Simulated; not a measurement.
# Counting the atoms in a cell of AlAu

AlAu in the orthorhombic space group Pmma, a = 4.679 Å, b = 2.969 Å and c = 4.595 Å. This is the relaxed structure, by PBEsol.

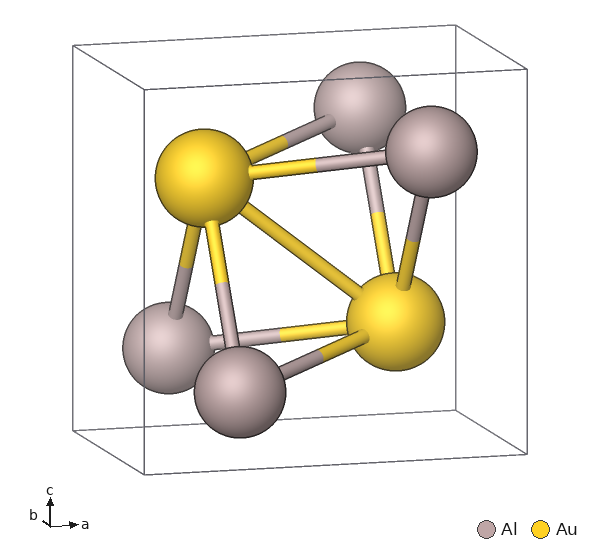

The picture shows more atoms than one cell owns: a corner is shared by eight cells, an edge by four and a face by two. That gives:

| element | place | drawn | share of each | atoms |
| --- | --- | --- | --- | --- |
| Al | on a face | 4 | 1/2 | 2 |
| Au | inside | 2 | 1 | 2 |

So the cell holds 2 Al and 2 Au, which is two formula units of AlAu.

Its volume is 63.84 Å³ and the atoms in it weigh 447.90 u, so the density is 447.90 × 1.6605 / 63.84 = 11.65 g/cm³.

Whether AlAu takes this structure at room conditions isn't tested here.

Measured cost: 34 s on 4 threads of Intel Xeon 6975P-C (Granite Rapids), shared host (cell relaxation, PBEsol, AlAu, 4 atoms, k-mesh 14×10×10, cutoff 420 eV).
